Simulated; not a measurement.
# HfN: biaxial against axial strain

Aim: for HfN, map the energy over biaxial and axial strain.

Computed with an electronic-structure code (DFT PBE, scalar-relativistic, plane waves, PAW, unless a step's input says otherwise).

### 1 The structure to begin with

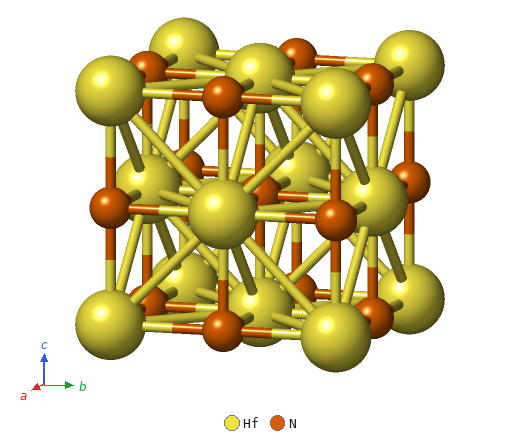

Start, viewed slightly off an axis; hafnium yellow, nitrogen orange. Atoms on the faces are drawn again on the opposite ones. The cell drawn here is the conventional one.

Structure file:

```
CELL_PARAMETERS angstrom
0.00000 2.25900 2.25900
2.25900 0.00000 2.25900
2.25900 2.25900 0.00000
ATOMIC_POSITIONS crystal
Hf 0.00000 0.00000 0.00000
N 0.50000 0.50000 0.50000
```

The cell is taken as given, not relaxed at this level.

### 2 Zero of energy

The reference gives a free energy of -16108.6833 eV, pressure 5.44 GPa, largest force 0.000 eV/Å and gap on the mesh none (metal). It was computed beforehand with the settings of the runs below.

### 3 Setting up biaxial against axial strain

The cell is strained by p along both x and y and by q along z, with fractional coordinates fixed.

### 4 At p = -0.050, q = -0.050

Input file input.yaml:

```yaml
crystal:
  lattice:
    - [0.0, 2.14605, 2.14605]
    - [2.14605, 0.0, 2.14605]
    - [2.14605, 2.14605, 0.0]
  atoms:
    - { symbol: Hf, position: [0.0, 0.0, 0.0] }
    - { symbol: "N", position: [0.5, 0.5, 0.5] }
basis:
  ecutwfc: 420
kpoints:
  mp_grid: { grid: [18, 18, 18] }
hamiltonian:
  xc: pbe
scf:
  occupations: { method: gaussian, width: 0.15 }
output:
  forces: true
  stress: true
  eigenvalues: true
```

Launch:

```console
> dft run input.yaml --threads 1 --pin off --max-ram 2560MiB --backend cpu --events-out ev --progress --plain --runs-dir out
```

What it wrote, shortened:

```text
Warning: RAYON_NUM_THREADS=1 ignored (pool sized by the plan → 1); use --threads N
[...]
Pseudopotentials: kind: paw
Pseudopotential: Hf, paw, valence charge 26, recommended cutoff 420 eV (normal), Hf.paw
Pseudopotential: N, paw, valence charge 5, recommended cutoff 420 eV (normal), N.paw
Functional definition: PBE
[...]
Crystal: 2 atoms, lattice volume = 19.767 Å³
Basis set: ecut = 420 eV, 387 PW (Γ), exchange–correlation on 48×48×48 points (8 copies of the dense FFT grid, shifted against one another)
Bands: 20, of which v1, the nominal top of the filled ones, is band 16 counted from 1 (15 counted from 0)
Symmetry: 48 space group operations
Space group: Fm-3m (ITA 225), of the structure as read, at distance tolerance 2.7e-5 Å
[...]
SCF converged after 7 iterations
Free energy (F): -16108.026430 eV
[...]
E sigma→0 (E₀):  -16108.023381 eV
Entropy (-TS):   -0.006099 eV (-3.049 meV/atom)
Fermi energy:    27.893086 eV
[...]
--- Forces (eV/Å), atoms counted from 1 ---
  atom   1  Hf    -0.00000000     0.00000000    -0.00000000
  atom   2  N      0.00000000     0.00000000     0.00000000
[...]
--- Stress (GPa, compression-positive) ---
       66.085403       0.000000       0.000000
        0.000000      66.085403      -0.000000
        0.000000       0.000000      66.085403
  P = ⅓ Tr σ = 66.0854 GPa (660.854 kbar)
--- Band table (eV; the first three rows and the last of 195) ---
  k-point 0: bands = ["-34.4290", "-2.7248", "-2.7248", "-2.7248", "9.4634", "15.6772", "15.6772", "15.6772", "15.7511", "15.9157", "15.9157", "15.9157", "24.8574", "24.8574", "24.8574", "27.3902", "27.3902", "27.3902", "30.1996", "30.1996"]
[...]
```

Run time: 10 s. Hardware: 1 thread of Intel Xeon at 2.50GHz (Skylake/Cascade Lake), shared host; peak memory 0.38 GiB.

### 5 Point p = -0.050, q = 0.000

Edit input.yaml of step 4 so:

```diff
@@ -2,4 +2,4 @@
   lattice:
-    - [0.0, 2.14605, 2.14605]
-    - [2.14605, 0.0, 2.14605]
+    - [0.0, 2.14605, 2.259]
+    - [2.14605, 0.0, 2.259]
     - [2.14605, 2.14605, 0.0]
@@ -20 +20,5 @@
   eigenvalues: true
+  write_density: true
+  write_potential: true
+  elf: true
+  volumetric_format: npy
```

Launch:

```console
> dft run input.yaml --threads 1 --pin off --max-ram 2560MiB --backend cpu --events-out ev --progress --plain --runs-dir out
```

What it wrote, shortened:

```text
Warning: RAYON_NUM_THREADS=1 ignored (pool sized by the plan → 1); use --threads N
[...]
[... 4 set-up lines as earlier in the session ...]
[...]
Crystal: 2 atoms, lattice volume = 20.808 Å³
[...]
--- Stress (GPa, compression-positive) ---
       56.699767       0.000000       0.000000
        0.000000      56.699767       0.000000
        0.000000       0.000000      18.288159
  P = ⅓ Tr σ = 43.8959 GPa (438.959 kbar)
--- Band table (eV; the first three rows and the last of 480) ---
  k-point 0: bands = ["-35.9376", "-4.3122", "-4.2708", "-4.2708", "8.3607", "14.1378", "14.1599", "14.1599", "14.2118", "14.3470", "14.3532", "14.3532", "23.2699", "23.6083", "23.6083", "25.6351", "26.2907", "26.2907", "27.6272", "29.1202"]
[...]
```

It took 28 s on 1 thread of Intel Xeon at 2.50GHz (Skylake/Cascade Lake), shared host; peak memory 0.46 GiB.

Axes a, b and c in the maps are those of this run's conventional cell (a, b, c = 3.035, 3.035, 4.518 Å).

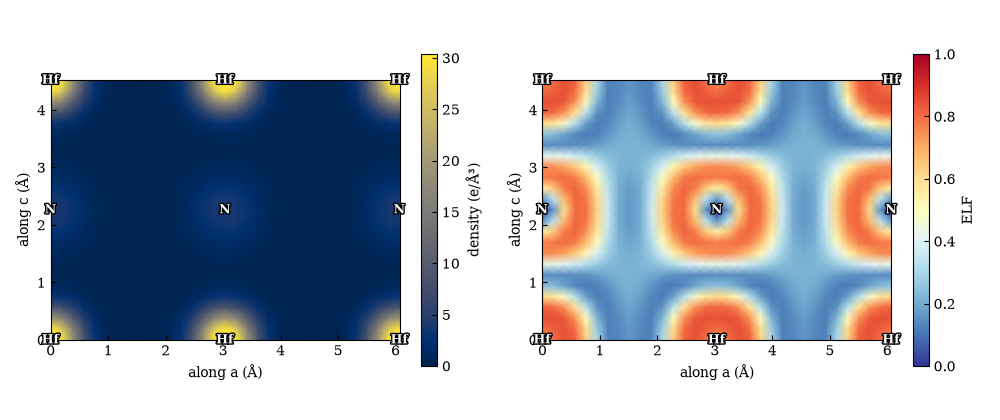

Density (left) and ELF (right) in a lattice plane of the grid's cell (edges 3.03 and 4.52 Å, at 0.000 of the third edge), which holds Hf and N. Only atoms in the plane are labelled; the density scale stops at 30.38 e/Å³. Both are smooth fields of the valence electrons: close to the nuclei they are not physical.

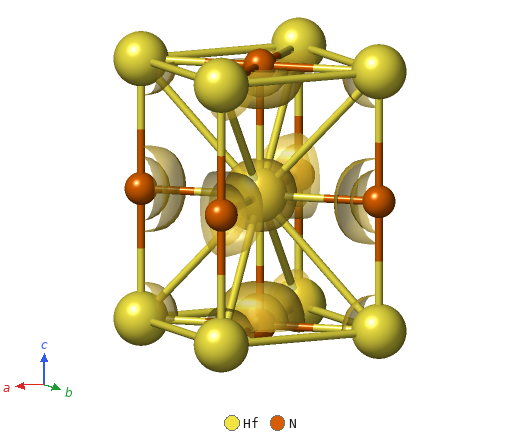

Surface of ELF = 0.76, drawn in one cell.

Outside the cores ELF peaks at 0.82 in the shell around N, 0.6 Å from N.

### 6 p = -0.050, q = 0.050

Edit input.yaml of step 5 so:

```diff
@@ -2,4 +2,4 @@
   lattice:
-    - [0.0, 2.14605, 2.259]
-    - [2.14605, 0.0, 2.259]
+    - [0.0, 2.14605, 2.37195]
+    - [2.14605, 0.0, 2.37195]
     - [2.14605, 2.14605, 0.0]
@@ -20,5 +20 @@
   eigenvalues: true
-  write_density: true
-  write_potential: true
-  elf: true
-  volumetric_format: npy
```

Launch:

```console
> dft run input.yaml --threads 1 --pin off --max-ram 2560MiB --backend cpu --events-out ev --progress --plain --runs-dir out
```

What it wrote, shortened:

```text
Warning: RAYON_NUM_THREADS=1 ignored (pool sized by the plan → 1); use --threads N
[...]
[... 4 set-up lines as earlier in the session ...]
[...]
Crystal: 2 atoms, lattice volume = 21.848 Å³
[...]
--- Stress (GPa, compression-positive) ---
       48.871660       0.000000       0.000000
        0.000000      48.871660       0.000000
        0.000000       0.000000      -8.692258
  P = ⅓ Tr σ = 29.6837 GPa (296.837 kbar)
--- Band table (eV; the first three rows and the last of 480) ---
  k-point 0: bands = ["-37.3136", "-5.7834", "-5.6658", "-5.6658", "7.3553", "12.7391", "12.7790", "12.7790", "12.8176", "12.9299", "12.9403", "12.9403", "21.9162", "22.4497", "22.4497", "24.0722", "25.1671", "25.3047", "25.3047", "28.0979"]
[...]
```

It took 22 s on 1 thread of Intel Xeon at 2.50GHz (Skylake/Cascade Lake), shared host; peak memory 0.48 GiB.

### 7 Point p = 0.000, q = -0.050

Edit input.yaml of step 6 so:

```diff
@@ -2,5 +2,5 @@
   lattice:
-    - [0.0, 2.14605, 2.37195]
-    - [2.14605, 0.0, 2.37195]
-    - [2.14605, 2.14605, 0.0]
+    - [0.0, 2.259, 2.14605]
+    - [2.259, 0.0, 2.14605]
+    - [2.259, 2.259, 0.0]
   atoms:
```

Launch:

```console
> dft run input.yaml --threads 1 --pin off --max-ram 2560MiB --backend cpu --events-out ev --progress --plain --runs-dir out
```

What it wrote, shortened:

```text
[...]
SCF converged after 6 iterations
Free energy (F): -16108.508329 eV
[...]
E sigma→0 (E₀):  -16108.505473 eV
Entropy (-TS):   -0.005711 eV (-2.855 meV/atom)
Fermi energy:    25.185713 eV
[...]
--- Forces (eV/Å), atoms counted from 1 ---
  atom   1  Hf     0.00000000     0.00000000     0.00000000
  atom   2  N      0.00000000     0.00000000     0.00000000
[...]
--- Stress (GPa, compression-positive) ---
       11.932289       0.000000       0.000000
        0.000000      11.932289      -0.000000
        0.000000       0.000000      47.306456
  P = ⅓ Tr σ = 23.7237 GPa (237.237 kbar)
--- Band table (eV; the first three rows and the last of 480) ---
  k-point 0: bands = ["-37.4106", "-5.8024", "-5.8024", "-5.7755", "7.3296", "12.6566", "12.6566", "12.6806", "12.7102", "12.8261", "12.8261", "12.8321", "22.0825", "22.0825", "22.4179", "24.5854", "24.5854", "25.1833", "26.5078", "26.8360"]
[...]
```

Wall time 22 s (1 thread of Intel Xeon at 2.50GHz (Skylake/Cascade Lake), shared host); peak memory 0.48 GiB.

### 8 At p = 0.000, q = 0.050

Edit input.yaml of step 7 so:

```diff
@@ -2,4 +2,4 @@
   lattice:
-    - [0.0, 2.259, 2.14605]
-    - [2.259, 0.0, 2.14605]
+    - [0.0, 2.259, 2.37195]
+    - [2.259, 0.0, 2.37195]
     - [2.259, 2.259, 0.0]
```

Launch:

```console
> dft run input.yaml --threads 1 --pin off --max-ram 2560MiB --backend cpu --events-out ev --progress --plain --runs-dir out
```

What it wrote, shortened:

```text
Warning: RAYON_NUM_THREADS=1 ignored (pool sized by the plan → 1); use --threads N
[...]
[... 4 set-up lines as earlier in the session ...]
[...]
Crystal: 2 atoms, lattice volume = 24.209 Å³
[...]
--- Stress (GPa, compression-positive) ---
        0.098599       0.000000       0.000000
        0.000000       0.098599       0.000000
        0.000000       0.000000     -17.851447
  P = ⅓ Tr σ = -5.8847 GPa (-58.847 kbar)
--- Band table (eV; the first three rows and the last of 480) ---
  k-point 0: bands = ["-40.1523", "-8.6223", "-8.5573", "-8.5573", "5.4789", "9.8852", "9.9066", "9.9066", "9.9263", "10.0087", "10.0131", "10.0131", "19.7008", "19.8917", "19.8917", "22.0553", "22.5809", "22.5809", "23.3157", "24.9147"]
[...]
```

It took 24 s on 1 thread of Intel Xeon at 2.50GHz (Skylake/Cascade Lake), shared host; peak memory 0.5 GiB.

### 9 p = 0.050, q = -0.050

Edit input.yaml of step 8 so:

```diff
@@ -2,5 +2,5 @@
   lattice:
-    - [0.0, 2.259, 2.37195]
-    - [2.259, 0.0, 2.37195]
-    - [2.259, 2.259, 0.0]
+    - [0.0, 2.37195, 2.14605]
+    - [2.37195, 0.0, 2.14605]
+    - [2.37195, 2.37195, 0.0]
   atoms:
```

Launch:

```console
> dft run input.yaml --threads 1 --pin off --max-ram 2560MiB --backend cpu --events-out ev --progress --plain --runs-dir out
```

What it wrote, shortened:

```text
Warning: RAYON_NUM_THREADS=1 ignored (pool sized by the plan → 1); use --threads N
[...]
[... 4 set-up lines as earlier in the session ...]
[...]
Crystal: 2 atoms, lattice volume = 24.148 Å³
[...]
--- Stress (GPa, compression-positive) ---
      -16.923552       0.000000       0.000000
        0.000000     -16.923552       0.000000
        0.000000       0.000000      32.075591
  P = ⅓ Tr σ = -0.5905 GPa (-5.905 kbar)
--- Band table (eV; the first three rows and the last of 480) ---
  k-point 0: bands = ["-40.0493", "-8.5137", "-8.5137", "-8.4422", "5.4933", "9.9883", "9.9883", "10.0375", "10.0384", "10.1223", "10.1223", "10.1278", "19.7309", "19.7309", "20.2428", "22.1732", "22.1732", "22.8756", "23.1962", "23.9342"]
[...]
```

Wall time 26 s (1 thread of Intel Xeon at 2.50GHz (Skylake/Cascade Lake), shared host); peak memory 0.5 GiB.

### 10 At p = 0.050, q = 0.000

Edit input.yaml of step 9 so:

```diff
@@ -2,4 +2,4 @@
   lattice:
-    - [0.0, 2.37195, 2.14605]
-    - [2.37195, 0.0, 2.14605]
+    - [0.0, 2.37195, 2.259]
+    - [2.37195, 0.0, 2.259]
     - [2.37195, 2.37195, 0.0]
```

Launch:

```console
> dft run input.yaml --threads 1 --pin off --max-ram 2560MiB --backend cpu --events-out ev --progress --plain --runs-dir out
```

What it wrote, shortened:

```text
[...]
SCF converged after 7 iterations
Free energy (F): -16108.540961 eV
[...]
E sigma→0 (E₀):  -16108.537405 eV
Entropy (-TS):   -0.007112 eV (-3.556 meV/atom)
Fermi energy:    21.608351 eV
[...]
--- Forces (eV/Å), atoms counted from 1 ---
  atom   1  Hf     0.00000000     0.00000000     0.00000000
  atom   2  N     -0.00000000    -0.00000000    -0.00000000
[...]
--- Stress (GPa, compression-positive) ---
      -21.555195       0.000000      -0.000000
        0.000000     -21.555195      -0.000000
       -0.000000      -0.000000      -5.305468
  P = ⅓ Tr σ = -16.1386 GPa (-161.386 kbar)
--- Band table (eV; the first three rows and the last of 480) ---
  k-point 0: bands = ["-41.4258", "-9.8854", "-9.8854", "-9.8282", "4.6481", "8.6085", "8.6085", "8.6338", "8.6378", "8.7097", "8.7097", "8.7114", "18.6984", "18.6984", "18.8821", "21.1496", "21.1496", "21.6275", "22.0936", "23.0167"]
[...]
```

Wall time 28 s (1 thread of Intel Xeon at 2.50GHz (Skylake/Cascade Lake), shared host); peak memory 0.5 GiB.

### 11 p = 0.050, q = 0.050

Edit input.yaml of step 10 so:

```diff
@@ -2,4 +2,4 @@
   lattice:
-    - [0.0, 2.37195, 2.259]
-    - [2.37195, 0.0, 2.259]
+    - [0.0, 2.37195, 2.37195]
+    - [2.37195, 0.0, 2.37195]
     - [2.37195, 2.37195, 0.0]
```

Launch:

```console
> dft run input.yaml --threads 1 --pin off --max-ram 2560MiB --backend cpu --events-out ev --progress --plain --runs-dir out
```

What it wrote, shortened:

```text
[...]
SCF converged after 6 iterations
Free energy (F): -16108.409898 eV
[...]
E sigma→0 (E₀):  -16108.405516 eV
Entropy (-TS):   -0.008765 eV (-4.382 meV/atom)
Fermi energy:    20.515100 eV
[...]
--- Forces (eV/Å), atoms counted from 1 ---
  atom   1  Hf     0.00000000    -0.00000000     0.00000000
  atom   2  N      0.00000000    -0.00000000    -0.00000000
[...]
--- Stress (GPa, compression-positive) ---
      -25.376245       0.000000      -0.000000
       -0.000000     -25.376245      -0.000000
       -0.000000      -0.000000     -25.376245
  P = ⅓ Tr σ = -25.3762 GPa (-253.762 kbar)
--- Band table (eV; the first three rows and the last of 195) ---
  k-point 0: bands = ["-42.6705", "-11.1169", "-11.1169", "-11.1169", "3.8678", "7.3644", "7.3644", "7.3644", "7.3784", "7.4389", "7.4389", "7.4389", "17.7367", "17.7367", "17.7367", "20.2357", "20.2357", "20.2357", "21.0305", "22.1554"]
[...]
```

Wall time 11 s (1 thread of Intel Xeon at 2.50GHz (Skylake/Cascade Lake), shared host); peak memory 0.4 GiB.

(Continued in part 2 of 3.)
